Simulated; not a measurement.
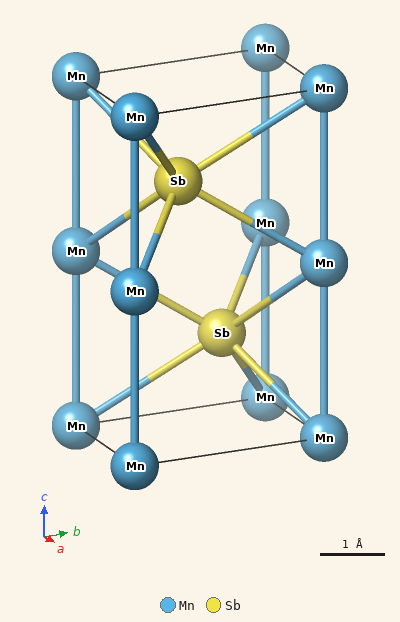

Fig. 1: The structure (ball-and-stick view of the cell of the calculation, seen slightly off an axis). An atom can appear more than once, as a periodic image. Near neighbours in the periodic cell (some may lie outside the picture): Mn has 2 Mn at 2.80 Å and 6 Sb at 2.75 Å; Sb has 6 Mn at 2.75 Å.

Single-point calculation of MnSb (part 1 of 2)

The run: single-point calculation of MnSb (P6₃/mmc, 4 atoms in the cell). Method and program: DFT HSE06, scalar-relativistic, plane waves, PAW, spin-polarised (unnamed code).

The structure derives from an entry of the Crystallography Open Database. Figures and captions count atoms from 1; the log counts them from 0 in places.

Input file:
```yaml
crystal:
  lattice:
    - [4.0985077301, 0.0, 0.0]
    - [-2.0492538651, 3.5494118119, 0.0]
    - [0.0, 0.0, 5.5935366968]
  atoms:
    - { symbol: Mn, position: [0.0, 0.0, 0.0], spin: 3.5 }
    - { symbol: Mn, position: [0.0, 0.0, 0.5], spin: 3.5 }
    - { symbol: Sb, position: [0.3333333333, 0.6666666667, 0.25] }
    - { symbol: Sb, position: [0.6666666667, 0.3333333333, 0.75] }
basis:
  ecutwfc: 420
  ecutrho_ratio: 4
kpoints:
  mp_grid: { grid: [6, 6, 4] }
hamiltonian:
  xc: hse06
scf:
  occupations: { method: gaussian, width: 0.05 }
output:
  forces: true
  stress: true
  eigenvalues: true
  populations: true
  write_density: true
  write_potential: true
  elf: true
  volumetric_format: npy
magnetization:
  spin_polarized: true
```

Hardware: 4 threads of Intel Xeon (Granite Rapids), 32 GiB of memory available, shared host.

Command:
```bash
dft run input.yaml --threads 4 --pin off --max-ram 7168MiB --backend cpu --events-out ev --progress --plain --runs-dir out
```

Log:
```
Warning: output.stress: scf.convergence.dr2_threshold = 1e-7 eV (the SCF's general default) is looser than the 4e-10 eV advised for a printed stress (1e-10 eV for each atom of the cell: 4). What an SCF threshold leaves in a stress goes as its square root, and in the free energy as the threshold itself, and one threshold admits the most on a small cell: of the crystals measured, under no hybrid functional and no lock of the moments, on runs that ended without the residual-converged pass, on stresses that held no estimate of that error, the worst erred by over 100 MPa in a component at 1e-7 eV an atom and by under 5 at 1e-10. Set scf.convergence.dr2_threshold to 4e-10 eV or tighter. The threshold is an SCF's pass mark: one that does not reach it within its budget of iterations ends unconverged, or closes short of it on a stop that the run arms, and scf.convergence.dr2_threshold's page says what that costs each kind of run
Warning: output.stress: scf.exx.energy_threshold = 1e-6 eV is looser than the 4e-8 eV advised for a stress under a hybrid functional (1e-8 eV for each atom of the cell: 4). Every SCF of the exchange loop can meet its threshold on dr2 while the loop round them stops early: no threshold on dr2 bounds what that leaves in the stress. Set scf.exx.energy_threshold to 4e-8 eV or tighter. The threshold is the loop's pass mark: a loop that does not reach it within its budget of cycles ends unconverged, and scf.exx.energy_threshold's page has the law
Engine: dft, x86_64-unknown-linux-gnu
Pseudopotentials: kind: paw
Pseudopotential: Mn, paw, valence charge 15, recommended cutoff 420 eV (normal), Mn.paw
Pseudopotential: Sb, paw, valence charge 15, recommended cutoff 420 eV (normal), Sb.paw
Functional definition: HSE06
  parameter a = 0.25
  parameter omega = 0.11/bohr
  exchange = pbe_x - a*pbe_x_sr(omega) + a*exact_x_sr(omega)
  correlation = pbe_c
Crystal: 4 atoms, lattice volume = 81.371 Å³
Basis set: ecut = 420 eV, 1591 PW (Γ), exchange–correlation on 60×60×80 points (8 copies of the dense FFT grid, shifted against one another)
Bands: 41, of which v1, the nominal top of the filled ones, is band 30 counted from 1 (29 counted from 0)
Symmetry: 24 space group operations
Space group: P63/mmc (ITA 194), of the structure as read, at distance tolerance 4.3e-5 Å
Magnetic group: BNS 194.263 (UNI 1493), of the structure as read, at distance tolerance 4.3e-5 Å
k-points: 21 of 144
Non-local potential: Mn, projectors of the file, l = 0: 3, l = 1: 2, l = 2: 3, l = 3: 1
Non-local potential: Sb, projectors of the file, l = 0: 2, l = 1: 2, l = 2: 2, l = 3: 2
PAW form: soft (Blöchl's): semilocal exchange-correlation on the pseudo side does not see the compensation charge
PAW frozen core: Mn, regenerated for the run's functional, and the local potential with it (the file was generated under x = pbe(κ = 0.804, μ = 0.2195149727645171), c = pbe(β = 0.06672455060314922))
PAW frozen core: Sb, regenerated for the run's functional, and the local potential with it (the file was generated under x = pbe(κ = 0.804, μ = 0.2195149727645171), c = pbe(β = 0.06672455060314922))
PAW one-centre angular grid: Mn, 590 points (default); XC on 64 Gauss nodes
PAW one-centre angular grid: Sb, 590 points (default); XC on 64 Gauss nodes
Initial density: superposition of atomic densities (chi_scale 0.1, normalization cell)
Starting moments: Σ|m| = 7 μB on 2 of 4 sites
Initial wavefunctions: pseudopotential atomic-orbital guess
Functional: x = pbe(κ = 0.804, μ = 0.2195149727645171), c = pbe(β = 0.06672455060314922), warm-up for x = pbe(κ = 0.804, μ = 0.2195149727645171) + 0.25 (exact − pbe) at short range (hse, ω = 0.20786987370883472 Å⁻¹), c = pbe(β = 0.06672455060314922); HSE06 as pw.x's `hse` composes it (authors' and Libxc's form: `xc: wpbeh`)
iter 1 solved again at ethr=1.23e-2 eV; its pass at ethr=1.00e-1 eV (dr2=7.41e0 eV) is discarded
SCF iter   1: F=—  HF=-20767.135053 eV  |F-HF|=—  |Δ(HF+E_count)|=         —  Δρ=5.64e-2 (↑2.97e-2 ↓5.64e-2)  dr2=7.41e0  dr2_m=3.13e-1  M=5.890 μB ∫|m|=6.432 μB  β_m=0.30  ethr=1.23e-2  ⟨swp⟩=2.4  Hψ=8372  notcnv=0
preconditioner: auto → Kerker (q_TF=auto, 2.593 Å⁻¹)  [metal: Δε(μ)=0.010 eV  Ē_g=7.604 eV  σ=0.050 eV  W_gap=0.12  n_scr=22 (ndim 8)  ℏωp=20.2 eV  f_vac=0.000  D(μ)=5.32/eV (n_scr^D=54)]
spin=Collinear: Kerker preconditioning applied to the charge; magnetization (m = ρ↑ − ρ↓) channel mixes plain (no charge-response kernel on spin).
iter 2 solved again at ethr=1.20e-3 eV; its pass at ethr=1.23e-2 eV (dr2=7.20e-1 eV) is discarded
SCF iter   2: F=—  HF=-20766.618991 eV  |F-HF|=—  |Δ(HF+E_count)|=   5.16e-1  Δρ=2.07e-2 (↑2.07e-2 ↓1.58e-2)  dr2=6.96e-1  dr2_m=1.42e-1  M=6.177 μB ∫|m|=6.746 μB  β_m=1.00  ethr=1.20e-3  ⟨swp⟩=4.4  Hψ=7507  notcnv=0  defer=7
SCF iter   3: F=—  HF=-20766.794248 eV  |F-HF|=—  |Δ(HF+E_count)|=   1.75e-1  Δρ=9.83e-3 (↑9.83e-3 ↓9.75e-3)  dr2=4.29e-1  dr2_m=1.23e-2  M=6.251 μB ∫|m|=6.958 μB  β_m=1.00  ethr=1.16e-3  ⟨swp⟩=3.0  Hψ=3742  notcnv=0  defer=2
SCF iter   4: F=—  HF=-20766.680569 eV  |F-HF|=—  |Δ(HF+E_count)|=   1.14e-1  Δρ=8.07e-3 (↑8.07e-3 ↓6.46e-3)  dr2=2.14e-2  dr2_m=3.31e-2  M=6.476 μB ∫|m|=7.185 μB  β_m=1.00  ethr=7.14e-4  ⟨swp⟩=4.0  Hψ=4548  notcnv=0  defer=4
SCF iter   5: F=—  HF=-20766.663618 eV  |F-HF|=—  |Δ(HF+E_count)|=   1.70e-2  Δρ=2.73e-3 (↑2.73e-3 ↓2.70e-3)  dr2=2.67e-2  dr2_m=1.73e-4  M=6.489 μB ∫|m|=7.224 μB  β_m=1.00  ethr=3.56e-5  ⟨swp⟩=4.0  Hψ=4486  notcnv=0  defer=3
SCF iter   6: F=—  HF=-20766.680177 eV  |F-HF|=—  |Δ(HF+E_count)|=   1.66e-2  Δρ=1.06e-3 (↑1.06e-3 ↓1.01e-3)  dr2=2.27e-3  dr2_m=2.30e-5  M=6.487 μB ∫|m|=7.226 μB  β_m=0.30  ethr=3.56e-5  ⟨swp⟩=3.1  Hψ=3763  notcnv=0  defer=3
Mixer restart at iter 6: flushing history
spin-set hold released at iteration 6 (site moments contracting): the magnetisation degrees of freedom join the quasi-Newton model from the next iteration; the mixer history was flushed
SCF iter   7: F=—  HF=-20766.688700 eV  |F-HF|=—  |Δ(HF+E_count)|=   8.52e-3  Δρ=9.12e-4 (↑9.12e-4 ↓6.87e-4)  dr2=1.66e-3  dr2_m=4.82e-5  M=6.489 μB ∫|m|=7.230 μB  β_m=0.65  ethr=3.78e-6  ⟨swp⟩=3.3  Hψ=3501  notcnv=0  defer=2
SCF iter   8: F=—  HF=-20766.697552 eV  |F-HF|=—  |Δ(HF+E_count)|=   8.85e-3  Δρ=5.68e-4 (↑4.78e-4 ↓5.68e-4)  dr2=8.24e-4  dr2_m=8.08e-6  M=6.496 μB ∫|m|=7.241 μB  β_m=0.60  ethr=2.77e-6  ⟨swp⟩=3.4  Hψ=4373  notcnv=0  defer=1
SCF iter   9: F=—  HF=-20766.697499 eV  |F-HF|=—  |Δ(HF+E_count)|=   5.30e-5  Δρ=3.38e-4 (↑3.38e-4 ↓1.50e-4)  dr2=1.97e-4  dr2_m=1.60e-5  M=6.495 μB ∫|m|=7.240 μB  β_m=0.63  ethr=1.37e-6  ⟨swp⟩=3.3  Hψ=3465  notcnv=0  defer=1
SCF iter  10: F=—  HF=-20766.697506 eV  |F-HF|=—  |Δ(HF+E_count)|=   6.20e-6  Δρ=1.15e-4 (↑1.01e-4 ↓1.15e-4)  dr2=5.32e-5  dr2_m=2.22e-6  M=6.496 μB ∫|m|=7.241 μB  β_m=0.82  ethr=3.29e-7  ⟨swp⟩=2.6  Hψ=3017  notcnv=0  defer=1
SCF iter  11: F=—  HF=-20766.697521 eV  |F-HF|=—  |Δ(HF+E_count)|=   1.51e-5  Δρ=3.98e-5 (↑3.16e-5 ↓3.98e-5)  dr2=7.34e-6  dr2_m=6.19e-8  M=6.496 μB ∫|m|=7.242 μB  β_m=0.91  ethr=8.87e-8  ⟨swp⟩=3.6  Hψ=3521  notcnv=0  defer=1
SCF iter  12: F=—  HF=-20766.697523 eV  |F-HF|=—  |Δ(HF+E_count)|=   2.25e-6  Δρ=1.31e-5 (↑1.16e-5 ↓1.31e-5)  dr2=6.71e-7  dr2_m=3.61e-9  M=6.496 μB ∫|m|=7.242 μB  β_m=0.95  ethr=1.22e-8  ⟨swp⟩=3.4  Hψ=3165  notcnv=0  defer=1
SCF iter  13: F=—  HF=-20766.697523 eV  |F-HF|=—  |Δ(HF+E_count)|=   4.11e-7  Δρ=5.74e-6 (↑5.74e-6 ↓4.12e-6)  dr2=8.11e-8  dr2_m=1.76e-9  M=6.496 μB ∫|m|=7.242 μB  β_m=0.98  ethr=1.12e-9  ⟨swp⟩=4.0  Hψ=4054  notcnv=0
SCF iter  14: F=—  HF=-20766.697523 eV  |F-HF|=—  |Δ(HF+E_count)|=   7.39e-9  Δρ=1.65e-6 (↑1.65e-6 ↓1.53e-6)  dr2=9.19e-9  dr2_m=1.97e-11  M=6.496 μB ∫|m|=7.242 μB  β_m=0.97  ethr=1.35e-10  ⟨swp⟩=3.4  Hψ=3286  notcnv=0
SCF iter  15: F=-20766.697523 eV  HF=-20766.697523 eV  |F-HF|=5.46e-10  |Δ(HF+E_count)|=  2.11e-10  Δρ=6.58e-7 (↑6.58e-7 ↓3.88e-7)  dr2=7.83e-10  dr2_m=2.38e-11  M=6.496 μB ∫|m|=7.242 μB  ethr=1.53e-11  ⟨swp⟩=3.8  Hψ=3586  notcnv=0  defer=1
SCF 1 converged in 15 iterations: F = -20766.697523 eV  dr2 = 7.83e-10
  greatest PAW one-centre occupation: 1.002 electrons in one spin orbital (limit 2), on the Mn atom at site 1 (counted from 0), in its partial waves of l = 1
Initial density: handed on by an earlier stage of this run
Starting moments: Σ|m| = 7 μB on 2 of 4 sites; this step starts from the density that it was given
Initial wavefunctions: those handed on with the density
Functional: x = pbe(κ = 0.804, μ = 0.2195149727645171) + 0.25 (exact − pbe) at short range (hse, ω = 0.20786987370883472 Å⁻¹), c = pbe(β = 0.06672455060314922); HSE06 as pw.x's `hse` composes it (authors' and Libxc's form: `xc: wpbeh`)
Exchange kernel: α = 0.2500, screened, ω = 0.2079 Å⁻¹, Wigner–Seitz truncation, v(0) = 1046.6875 eV·Å³, q-mesh 6×6×4, nearest image of the exchange supercell L = 22.37 Å, pair-density grid 24×24×30, without the augmentation charges, whose exchange is taken in its separable form by FFT convolution over the k-point mesh (sized by the pseudopotential files, 24×24×40 at the most), smooth part of the exact exchange by density-matrix convolution
Frozen-core exchange: fock
iter 1 solved again at ethr=2.53e-4 eV; its pass at ethr=1.00e-1 eV (dr2=1.52e-1 eV) is discarded
SCF iter   1: F=—  HF=-20773.752096 eV  |F-HF|=—  |Δ(HF+E_count)|=         —  Δρ=3.28e-2 (↑2.43e-2 ↓3.28e-2)  dr2=2.22e-1  dr2_m=6.02e-1  M=7.221 μB ∫|m|=8.284 μB  β_m=0.30  ethr=2.53e-4  ⟨swp⟩=4.6  Hψ=8211  notcnv=0
preconditioner: auto → none  [insulator: Δε(μ)=0.060 eV  Ē_g=9.477 eV  σ=0.050 eV  W_gap=0.60  n_scr=22 (ndim 8)  ℏωp=20.2 eV  f_vac=0.003  D(μ)=2.05/eV (n_scr^D=20)]
SCF iter   2: F=—  HF=-20773.982742 eV  |F-HF|=—  |Δ(HF+E_count)|=   2.31e-1  Δρ=2.75e-2 (↑2.75e-2 ↓2.07e-2)  dr2=7.16e-2  dr2_m=4.30e-1  M=7.242 μB ∫|m|=8.379 μB  β_m=0.65  ethr=2.18e-4  ⟨swp⟩=3.6  Hψ=4295  notcnv=0
SCF iter   3: F=—  HF=-20774.210851 eV  |F-HF|=—  |Δ(HF+E_count)|=   2.28e-1  Δρ=2.03e-2 (↑3.74e-3 ↓2.03e-2)  dr2=3.05e-1  dr2_m=1.02e-1  M=7.401 μB ∫|m|=8.659 μB  β_m=0.73  ethr=4.84e-5  ⟨swp⟩=4.5  Hψ=5212  notcnv=0
SCF iter   4: F=—  HF=-20774.202625 eV  |F-HF|=—  |Δ(HF+E_count)|=   8.23e-3  Δρ=1.90e-3 (↑1.24e-3 ↓1.90e-3)  dr2=4.42e-3  dr2_m=1.54e-3  M=7.513 μB ∫|m|=8.915 μB  β_m=0.78  ethr=4.84e-5  ⟨swp⟩=4.2  Hψ=5164  notcnv=0
SCF iter   5: F=—  HF=-20774.209408 eV  |F-HF|=—  |Δ(HF+E_count)|=   6.78e-3  Δρ=1.15e-3 (↑5.03e-4 ↓1.15e-3)  dr2=2.00e-3  dr2_m=3.31e-4  M=7.570 μB ∫|m|=8.961 μB  β_m=0.89  ethr=2.39e-6  ⟨swp⟩=4.0  Hψ=4815  notcnv=0
SCF iter   6: F=—  HF=-20774.213056 eV  |F-HF|=—  |Δ(HF+E_count)|=   3.65e-3  Δρ=9.35e-4 (↑3.80e-4 ↓9.35e-4)  dr2=1.08e-3  dr2_m=2.83e-4  M=7.634 μB ∫|m|=8.992 μB  β_m=0.94  ethr=1.51e-6  ⟨swp⟩=3.8  Hψ=3983  notcnv=0
SCF iter   7: F=—  HF=-20774.214653 eV  |F-HF|=—  |Δ(HF+E_count)|=   1.60e-3  Δρ=6.70e-4 (↑5.54e-4 ↓6.70e-4)  dr2=3.48e-4  dr2_m=2.38e-4  M=7.731 μB ∫|m|=9.029 μB  β_m=0.97  ethr=9.68e-7  ⟨swp⟩=4.1  Hψ=4949  notcnv=0
SCF iter   8: F=-20774.214934 eV  HF=-20774.214927 eV  |F-HF|=6.76e-6  |Δ(HF+E_count)|=   2.75e-4  Δρ=1.28e-4 (↑1.12e-4 ↓1.28e-4)  dr2=3.14e-5  dr2_m=8.59e-6  M=7.725 μB ∫|m|=9.018 μB  ethr=3.55e-7  ⟨swp⟩=4.1  Hψ=3990  notcnv=0
SCF 2 stopped early in 8 iterations: F = -20774.214934 eV  dr2 = 3.14e-5
  greatest PAW one-centre occupation: 1.005 electrons in one spin orbital (limit 2), on the Mn atom at site 0 (counted from 0), in its partial waves of l = 1
hybrid outer 1: dexx = +6.638e-1 eV, tail = 2.13e-3 eV
Exchange kernel: α = 0.2500, screened, ω = 0.2079 Å⁻¹, Wigner–Seitz truncation, v(0) = 1046.6875 eV·Å³, q-mesh 6×6×4, nearest image of the exchange supercell L = 22.37 Å, pair-density grid 24×24×30, without the augmentation charges, whose exchange is taken in its separable form by FFT convolution over the k-point mesh (sized by the pseudopotential files, 24×24×40 at the most), smooth part of the exact exchange by density-matrix convolution
Frozen-core exchange: fock
```

Cost: the HSE06 single point behind this (4 atoms in its input) needed 59 s of wall time on 4 threads of Intel Xeon 6975P-C (Granite Rapids). The machine was shared, and the unnamed code was a development build.
